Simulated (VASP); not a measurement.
# A VASP study of MoSe2 (AM05): structure first, properties next, part 8 of 10

How well does AM05 reproduce what experiment finds for MoSe2? The cell is relaxed first, and properties follow on it. The start is a cell from a database of measured crystal structures.

VASP 6.6.1, plane waves and PAW; the level of theory is named at each step.

So far, gap on the k-mesh (eV): step 2 (full relaxation (AM05)) 1.22; step 7 (zone-centre phonons (AM05)) 1.26; step 8 (response to an electric field (AM05)) 1.26; step 9 (independent-particle dielectric function (AM05)) 1.19; step 10 (core-level energies (AM05)) 1.26. The relaxed cell has a = 3.265, c = 13.769 Å (conventional setting).

The database entry behind the starting cell has ideal inner coordinates that were not refined, so it need not match the best structure at ambient conditions.

**11. Band structure (AM05 + SOC)**

This step: AM05, spin-orbit coupling; plane waves and PAW (Mo_sv, Se) (VASP 6.6.1).

Levels along the symmetry lines show where the bands peak and cross; KPOINTS_OPT computes them in the converged potential. Spin-orbit coupling needs spinors and the noncollinear program, where each band holds one electron.

INCAR reads:

```
SYSTEM = MoSe2
PREC = Accurate
ENCUT = 400
EDIFF = 1E-06
NELM = 100
ISMEAR = 0
SIGMA = 0.05
LREAL = .FALSE.
ALGO = Normal
GGA = AM
LNONCOLLINEAR = .TRUE.
MAGMOM = 0 0 0 0 0 0 0 0 0 0 0 0 0 0 0 0 0 0
NBANDS = 64
GGA_COMPAT = .FALSE.
LASPH = .TRUE.
LSORBIT = .TRUE.
LMAXMIX = 4
LORBIT = 11
LWAVE = .FALSE.
LCHARG = .FALSE.
KPAR = 4
```

POSCAR reads:

```
MoSe2
1.0
    3.2649915246      0.0000000000      0.0000000000
   -1.6324957624      2.8275656034      0.0000000000
    0.0000000000      0.0000000000     13.7693062551
Mo Se
2 4
Direct
    0.3333333333      0.6666666667      0.2500000000
    0.6666666667      0.3333333333      0.7500000000
    0.3333333333      0.6666666667      0.6292567208
    0.6666666667      0.3333333333      0.1292567208
    0.3333333333      0.6666666667      0.8707432792
    0.6666666667      0.3333333333      0.3707432792
```

KPOINTS reads:

```
Automatic mesh
0
Gamma
6 6 2
0 0 0
```

KPOINTS_OPT reads:

```
Line mode
16
Line-mode
Reciprocal
  0.00000000   0.00000000   0.00000000 GAMMA
  0.50000000   0.00000000   0.00000000 M

  0.50000000   0.00000000   0.00000000 M
  0.33333333   0.33333333   0.00000000 K

  0.33333333   0.33333333   0.00000000 K
  0.00000000   0.00000000   0.00000000 GAMMA

  0.00000000   0.00000000   0.00000000 GAMMA
  0.00000000   0.00000000   0.50000000 A

  0.00000000   0.00000000   0.50000000 A
  0.50000000   0.00000000   0.50000000 L

  0.50000000   0.00000000   0.50000000 L
  0.33333333   0.33333333   0.50000000 H

  0.33333333   0.33333333   0.50000000 H
  0.00000000   0.00000000   0.50000000 A

  0.50000000   0.00000000   0.50000000 L
  0.50000000   0.00000000   0.00000000 M

  0.33333333   0.33333333   0.00000000 K
  0.33333333   0.33333333   0.50000000 H
```

PAW data sets: Mo_sv and Se (PBE family, release 64).

Started as:

```bash
$ mpirun -np 4 vasp_ncl
```

The program printed:

```text
[... set-up lines as in an earlier step ...]
 entering main loop
       N       E                     dE             d eps       ncg     rms          rms(c)
DAV:   1     0.397067277082E+03    0.39707E+03   -0.25107E+04  2120   0.123E+03
DAV:   2    -0.182246309706E+02   -0.41529E+03   -0.40158E+03  2192   0.339E+02
DAV:   3    -0.432867877840E+02   -0.25062E+02   -0.24668E+02  2152   0.729E+01
DAV:   4    -0.440576551803E+02   -0.77087E+00   -0.76552E+00  2336   0.115E+01
DAV:   5    -0.440720068259E+02   -0.14352E-01   -0.14312E-01  2160   0.153E+00    0.274E+01
DAV:   6    -0.427039359492E+02    0.13681E+01   -0.12459E+01  1976   0.195E+01    0.766E+00
DAV:   7    -0.423689150420E+02    0.33502E+00   -0.71774E+00  2008   0.134E+01    0.695E+00
DAV:   8    -0.420120554805E+02    0.35686E+00   -0.12359E+00  2176   0.604E+00    0.183E+00
DAV:   9    -0.420128042693E+02   -0.74879E-03   -0.13074E-01  2184   0.173E+00    0.936E-01
DAV:  10    -0.420093303738E+02    0.34739E-02   -0.13590E-02  2120   0.743E-01    0.305E-01
DAV:  11    -0.420097001391E+02   -0.36977E-03   -0.35643E-03  2376   0.319E-01    0.951E-02
DAV:  12    -0.420097331214E+02   -0.32982E-04   -0.69480E-04  2192   0.151E-01    0.256E-02
DAV:  13    -0.420097623986E+02   -0.29277E-04   -0.58116E-05  2104   0.365E-02    0.164E-02
DAV:  14    -0.420097798504E+02   -0.17452E-04   -0.21080E-05  1840   0.188E-02    0.836E-03
DAV:  15    -0.420097852918E+02   -0.54413E-05   -0.52915E-06  1776   0.104E-02    0.265E-03
DAV:  16    -0.420097865743E+02   -0.12825E-05   -0.19334E-06  1576   0.639E-03    0.207E-03
DAV:  17    -0.420097866005E+02   -0.26188E-07   -0.22274E-07  1280   0.278E-03
   1 F= -.42009787E+02 E0= -.42009787E+02  d E =-.493386E-24  mag=    -0.0000    -0.0000    -0.0000
 Start KPOINTS_OPT (optional k-point list driver)
k-point batch [1-14\144]
       N       E                     dE             ncg
DAV:   1    -0.123034972150E+04   -0.94657E+04     2096
DAV:   2    -0.734916261546E+04   -0.61188E+04     2280
DAV:   3    -0.772728732517E+04   -0.37812E+03     2152
DAV:   4    -0.774114419356E+04   -0.13857E+02     2392
DAV:   5    -0.774141668403E+04   -0.27249E+00     2192
DAV:   6    -0.774142813679E+04   -0.11453E-01     2472
DAV:   7    -0.774142833960E+04   -0.20282E-03     2104
DAV:   8    -0.774142834756E+04   -0.79563E-05     2080
DAV:   9    -0.774142834783E+04   -0.27358E-06     1480
[...]
k-point batch [141-144\144]
       N       E                     dE             ncg
DAV:   1     0.176661333850E+05   -0.79710E+04      640
DAV:   2     0.161189756103E+05   -0.15472E+04      624
DAV:   3     0.160313859987E+05   -0.87590E+02      640
DAV:   4     0.160295434660E+05   -0.18425E+01      632
DAV:   5     0.160295038262E+05   -0.39640E-01      608
DAV:   6     0.160295021227E+05   -0.17035E-02      648
DAV:   7     0.160295020788E+05   -0.43931E-04      608
DAV:   8     0.160295020783E+05   -0.52386E-06      480
```

It took 8.4 min on 4 MPI ranks of Intel Xeon Platinum 8375C at 2.90GHz (Ice Lake), shared host; peak memory 2.3 GiB; 33 min of CPU time.

Parts of OUTCAR (step 11):

```text
   k-points           NKPTS =     14   k-points in BZ     NKDIM =     14   number of bands    NBANDS=     64

   NELECT =      52.0000    total number of electrons

 E-fermi :   5.9209

 k-point     1 :       0.0000    0.0000    0.0000
  band No.  band energies     occupation
    ...
     48       4.4328      1.00000
     49       4.7382      1.00000
     50       4.7382      1.00000
     51       5.5741      1.00000
     52       5.5741      1.00000
     53       8.2722      0.00000
     54       8.2722      0.00000
     55       8.3000      0.00000
     56       8.3000      0.00000
     57       8.5396      0.00000
    ...

  Total       -0.0286903     -0.0286903      0.0670297      0.0000000     -0.0000000      0.0000000
  in kB       -0.3616087     -0.3616087      0.8448333      0.0000000     -0.0000000      0.0000000
  external PRESSURE =       0.0405386 kB  Pullay stress =       0.0000000 kB

 POSITION                                       TOTAL-FORCE (eV/Angst)
 -----------------------------------------------------------------------------------
     -0.00000      1.88504      3.44233         0.000000      0.000000      0.000000
      1.63250      0.94252     10.32698        -0.000000     -0.000000      0.000000
     -0.00000      1.88504      8.66443        -0.000000      0.000000     -0.006244
      1.63250      0.94252      1.77978        -0.000000     -0.000000     -0.006244
     -0.00000      1.88504     11.98953        -0.000000     -0.000000      0.006244
      1.63250      0.94252      5.10488        -0.000000     -0.000000      0.006244
 -----------------------------------------------------------------------------------
    total drift:                               -0.000000      0.000000     -0.000000

  FREE ENERGIE OF THE ION-ELECTRON SYSTEM (eV)
  ---------------------------------------------------
  free  energy   TOTEN  =       -42.0097866005 eV

  energy  without entropy=      -42.0097866005  energy(sigma->0) =      -42.00978660

 Spin-Orbit-Coupling matrix elements
 Ion:    1  E_soc:     -0.1969714
 Ion:    2  E_soc:     -0.1969714
 Ion:    3  E_soc:     -0.0405918
 Ion:    4  E_soc:     -0.0405918
 Ion:    5  E_soc:     -0.0405918
 Ion:    6  E_soc:     -0.0405918

 magnetization (x)
# of ion       s       p       d       tot
------------------------------------------
    1       -0.000   0.000  -0.000  -0.000
    2       -0.000   0.000  -0.000  -0.000
    3        0.000   0.000  -0.000   0.000
    4       -0.000   0.000   0.000   0.000
    5       -0.000  -0.000   0.000  -0.000
    6        0.000   0.000  -0.000   0.000
--------------------------------------------------
tot         -0.000   0.000  -0.000   0.000

 magnetization (y)
# of ion       s       p       d       tot
------------------------------------------
    1       -0.000   0.000  -0.000  -0.000
    2        0.000   0.000  -0.000  -0.000
    3        0.000   0.000   0.000   0.000
    4        0.000   0.000   0.000   0.000
    5        0.000   0.000   0.000   0.000
    6        0.000  -0.000   0.000  -0.000
--------------------------------------------------
tot         -0.000   0.000   0.000   0.000

 magnetization (z)
# of ion       s       p       d       tot
------------------------------------------
    1        0.000   0.000   0.000   0.000
    2        0.000   0.000   0.000   0.000
    3        0.000   0.000   0.000   0.000
    4        0.000   0.000   0.000   0.000
    5        0.000   0.000   0.000   0.000
    6        0.000   0.000   0.000   0.000
--------------------------------------------------
tot          0.000   0.000   0.000   0.000

[... 7 parts as in an earlier step ...]

[... 9 further parts left out ...]
```

LASPH is switched on together with spin-orbit coupling, so the change from the scalar run holds both.

This step gave:

| Property | Result |
| --- | --- |
| SCF cycles | 17 |
| bands | 64 |
| irreducible k-points | 14 |
| free energy (TOTEN) | -42.01 eV |
| Fermi energy | 5.921 eV |
| pressure | 0.004054 GPa |
| least gap on mesh and path | 1.160 eV |
| least direct gap on mesh and path | 1.468 eV |
| conduction bottom at k | 0.1778, 0.1778, 0 |
| least direct gap at k | 0.3333, 0.3333, 0 |

On-site spin-orbit energy by atom:

```
atom  on-site spin-orbit energy (eV)
 Mo1                          -0.197
 Mo2                          -0.197
 Se3                          -0.041
 Se4                          -0.041
 Se5                          -0.041
 Se6                          -0.041
```

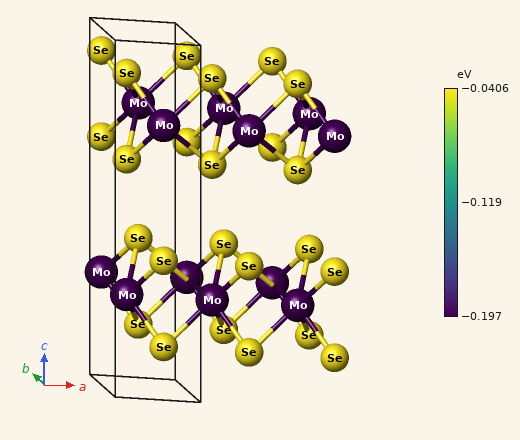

Atoms coloured by on-site spin-orbit energy. 3×2×1 cells are drawn.

The electronic bands at the labelled points (eV, zero at the valence-band top; v1 is the highest filled band, c1 the lowest empty one):

```
    point     v4     v3     v2     v1    c1    c2    c3    c4
        Γ  -0.84  -0.84   0.00   0.00  2.70  2.70  2.73  2.73
        M  -0.76  -0.76  -0.67  -0.67  1.87  1.87  1.89  1.89
        K  -0.25  -0.25  -0.04  -0.04  1.43  1.43  1.45  1.45
        Γ  -0.84  -0.84   0.00   0.00  2.70  2.70  2.73  2.73
        A  -0.22  -0.22  -0.22  -0.22  2.71  2.71  2.71  2.71
        L  -0.71  -0.71  -0.71  -0.71  1.88  1.88  1.88  1.88
        H  -0.24  -0.24  -0.06  -0.06  1.43  1.43  1.45  1.45
        A  -0.22  -0.22  -0.22  -0.22  2.71  2.71  2.71  2.71
jump to L  -0.71  -0.71  -0.71  -0.71  1.88  1.88  1.88  1.88
        M  -0.76  -0.76  -0.67  -0.67  1.87  1.87  1.89  1.89
jump to K  -0.25  -0.25  -0.04  -0.04  1.43  1.43  1.45  1.45
        H  -0.24  -0.24  -0.06  -0.06  1.43  1.43  1.45  1.45
```

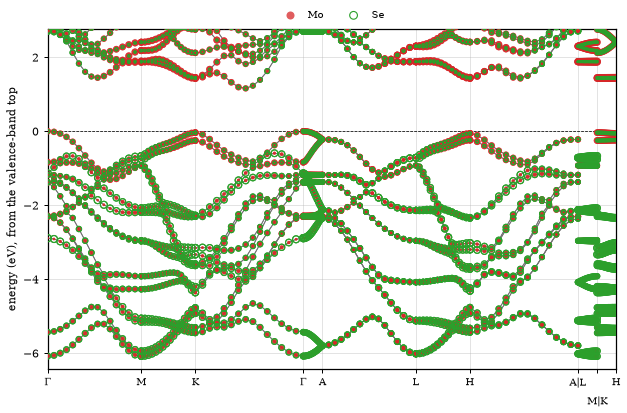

Electronic bands along the path; dots are coloured as in the legend, and their area grows with the weight.

The gap moves by -0.01 eV against AM05, which ran on another mesh.

**12. Starting orbitals for the hybrid**

This step: AM05; plane waves and PAW (Mo_sv, Se) (VASP 6.6.1).

A hybrid converges badly from random orbitals, so a cheap semilocal run writes a WAVECAR on the same mesh first.

INCAR reads:

```
SYSTEM = MoSe2
PREC = Accurate
ENCUT = 400
EDIFF = 1E-05
NELM = 100
ISMEAR = 0
SIGMA = 0.05
LREAL = .FALSE.
ALGO = Normal
GGA = AM
NBANDS = 32
LORBIT = 11
LWAVE = .TRUE.
LCHARG = .FALSE.
KPAR = 2
NCORE = 2
```

POSCAR is that of step 11.

KPOINTS reads:

```
Automatic mesh
0
Gamma
5 5 1
0 0 0
```

Started as:

```bash
$ mpirun -np 4 vasp_std
```

The program printed:

```text
[banner, memory and clock lines left out]
running    4 mpi-ranks, on    1 nodes
 distrk:  each k-point on    2 cores,    2 groups
 distr:  one band on    2 cores,    1 groups

 POSCAR found type information on POSCAR MoSe
 POSCAR found :  2 types and       6 ions
 [... a notice as in an earlier step ...]

 LDA part: xc-table for (Slater+PW92), standard interpolation
 POSCAR, INCAR and KPOINTS ok, starting setup
 FFT: planning ... GRIDC
 FFT: planning ... GRID_SOFT
 FFT: planning ... GRID
 WAVECAR not read
 entering main loop
       N       E                     dE             d eps       ncg     rms          rms(c)
DAV:   1     0.367297445093E+03    0.36730E+03   -0.25553E+04   376   0.123E+03
DAV:   2    -0.244852410379E+02   -0.39178E+03   -0.38175E+03   424   0.336E+02
DAV:   3    -0.434412705996E+02   -0.18956E+02   -0.18810E+02   408   0.651E+01
DAV:   4    -0.437782309304E+02   -0.33696E+00   -0.33570E+00   384   0.870E+00
DAV:   5    -0.437875766811E+02   -0.93458E-02   -0.93379E-02   408   0.128E+00    0.271E+01
DAV:   6    -0.424059225831E+02    0.13817E+01   -0.12859E+01   360   0.194E+01    0.749E+00
DAV:   7    -0.420792660152E+02    0.32666E+00   -0.87487E+00   360   0.133E+01    0.695E+00
DAV:   8    -0.417024991655E+02    0.37677E+00   -0.14490E+00   376   0.624E+00    0.172E+00
DAV:   9    -0.417040287479E+02   -0.15296E-02   -0.12433E-01   408   0.168E+00    0.101E+00
DAV:  10    -0.417002694169E+02    0.37593E-02   -0.25058E-02   376   0.957E-01    0.127E-01
DAV:  11    -0.417006084704E+02   -0.33905E-03   -0.10731E-03   424   0.163E-01    0.492E-02
DAV:  12    -0.417006957438E+02   -0.87273E-04   -0.37735E-04   400   0.108E-01    0.310E-02
DAV:  13    -0.417007379027E+02   -0.42159E-04   -0.80573E-05   312   0.383E-02    0.155E-02
DAV:  14    -0.417007457611E+02   -0.78584E-05   -0.21179E-05   328   0.216E-02
   1 F= -.41700746E+02 E0= -.41700746E+02  d E =-.856026E-11
 writing wavefunctions
```

Wall time 12 s (4 MPI ranks); peak memory 0.6 GiB; 39 s of CPU time.

From OUTCAR (step 12):

```text
   k-points           NKPTS =      5   k-points in BZ     NKDIM =      5   number of bands    NBANDS=     32

   NELECT =      52.0000    total number of electrons

 E-fermi :   5.7767

 k-point     1 :       0.0000    0.0000    0.0000
  band No.  band energies     occupation
    ...
     22       4.3142      2.00000
     23       4.3142      2.00000
     24       4.4347      2.00000
     25       4.7111      2.00000
     26       5.5605      2.00000
     27       8.4068      0.00000
     28       8.4068      0.00000
     29       8.4353      0.00000
     30       8.4353      0.00000
     31       8.6463      0.00000
    ...

  Total       -0.0050169     -0.0050169      0.2178964      0.0000000      0.0000000      0.0000000
  in kB       -0.0632327     -0.0632327      2.7463369      0.0000000      0.0000000      0.0000000
  external PRESSURE =       0.8732905 kB  Pullay stress =       0.0000000 kB

 POSITION                                       TOTAL-FORCE (eV/Angst)
 -----------------------------------------------------------------------------------
     -0.00000      1.88504      3.44233        -0.000000      0.000000      0.000000
      1.63250      0.94252     10.32698         0.000000     -0.000000      0.000000
     -0.00000      1.88504      8.66443        -0.000000      0.000000      0.005918
      1.63250      0.94252      1.77978         0.000000     -0.000000      0.005918
     -0.00000      1.88504     11.98953        -0.000000      0.000000     -0.005918
      1.63250      0.94252      5.10488         0.000000      0.000000     -0.005918
 -----------------------------------------------------------------------------------
    total drift:                               -0.000000      0.000000     -0.000000

  FREE ENERGIE OF THE ION-ELECTRON SYSTEM (eV)
  ---------------------------------------------------
  free  energy   TOTEN  =       -41.7007457611 eV

  energy  without entropy=      -41.7007457611  energy(sigma->0) =      -41.70074576

[... 7 parts as in an earlier step ...]

[... 8 further parts left out ...]
```

A gap read on the k-mesh alone can miss the band edges.

Numbers from this step:

```yaml
scf_cycles: 14
bands: 32
irreducible_k_points: 5
free_energy_toten: -41.70 eV
fermi_energy: 5.777 eV
pressure: 0.08733 GPa
conduction_bottom_at_k: 0.2, 0.2, 0
least_direct_gap_at_k: 0.2, 0.2, 0
gap_on_the_k_mesh: 1.203 eV
least_direct_gap_on_the_k_mesh: 1.965 eV
```

[end of part 8 of 10]

[Lines on the potential files, build, host, timing and source positions are cut from VASP's logs without a mark.]

[Logs are printed without paths, hosts, clocks, repeated set-up lines and the standing remarks that a program may print on its own settings, such as how far it seeks lower states.]

[Hosts, paths, dates, database ids (printed as entryN), source tags and the programs' standing remarks are cut or masked in the printed files.]

[A measured line is paired with the nearest computed mode of its activity, which favours agreement.]

[In band tables of VASP the shares of atoms and orbitals are scaled to a sum of 1 inside the atoms' spheres.]
